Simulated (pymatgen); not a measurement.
# VPbClO₃: X-ray and neutron lines compared

VPbClO₃ (space group Pnma, No. 62), with a = 10.570 Å, b = 5.359 Å and c = 7.312 Å (computed by DFT). The two patterns below are simulations from the same structure, for Co Kα₁ radiation (1.7890 Å) and neutrons of 1.909 Å (without magnetic scattering). The axis d doesn’t depend on the wavelength, so lines of the same planes stand at the same place.

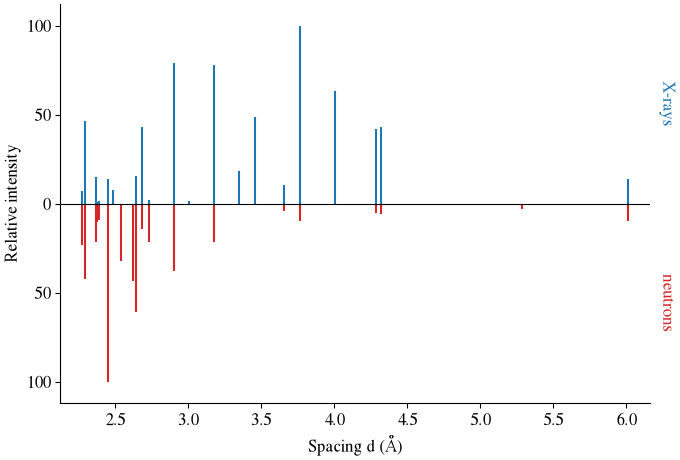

In the range that both cover, (210) (d = 3.763 Å) is the strongest line with X-rays and (121) (d = 2.448 Å) with neutrons. (121) goes from 14 % with X-rays to 100 % with neutrons. (210) goes from 100 % with X-rays to 10 % with neutrons. X-rays scatter from electrons, so Pb with 82 of them outweighs O with 8, and the atoms' scattering falls off towards small d. Neutrons scatter from nuclei, without such a fall-off, and with scattering lengths that have nothing to do with the number of electrons: 9.4 fm for Pb, −0.4 fm for V, 9.6 fm for Cl and 5.8 fm for O. The negative sign of V means a phase opposite to that of the other nuclei. The X-ray pattern was computed with B factors of 0.6 to 1.1 Å², the neutron pattern with the atoms at rest. Both patterns are scaled to their strongest line in the range shown; lines under about 2 % are missing. The run says nothing on whether this crystal structure is the stable one.

What the underlying runs cost (pymatgen, VPbClO3), all on 1 thread of Arm Neoverse N1, shared host:

| run | wall time |
| --- | --- |
| X-ray powder pattern | 2.8 s |
| neutron powder pattern | 3 s |
